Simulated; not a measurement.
# Electron bands of GeS

Four layers of GeS; a = 3.646 Å and b = 4.299 Å in the plane. These bands were taken from a PBE calculation by the program (a plane-wave cutoff of 420 eV and 8 × 8 × 1 k-points). Dots are the computed points. Zero is the top of the valence band.

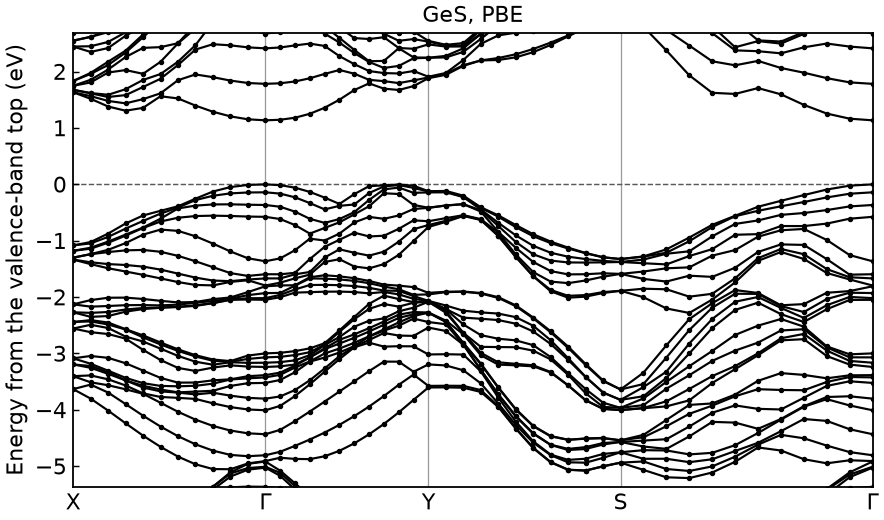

## Exercises

1. Where on the path is the highest filled state?
2. Where does the lowest empty state lie?
3. Is the gap on this path direct, and how large is it?

## Answers

1. At Γ. Another maximum, between Y and Γ (about 18 % of the way from Y), lies only 3 meV lower.
2. At Γ.
3. Direct, 1.14 eV.

PBE as a rule gives too small a gap, so the measured one is probably larger. The run leaves out spin–orbit coupling, which splits some of these bands by up to a few tenths of an eV.

The run (SCF and bands, PBE, GeS, 16 atoms, k-mesh 8×8×1, cutoff 420 eV) took 42 s on 4 threads of Arm Neoverse V2, shared host.
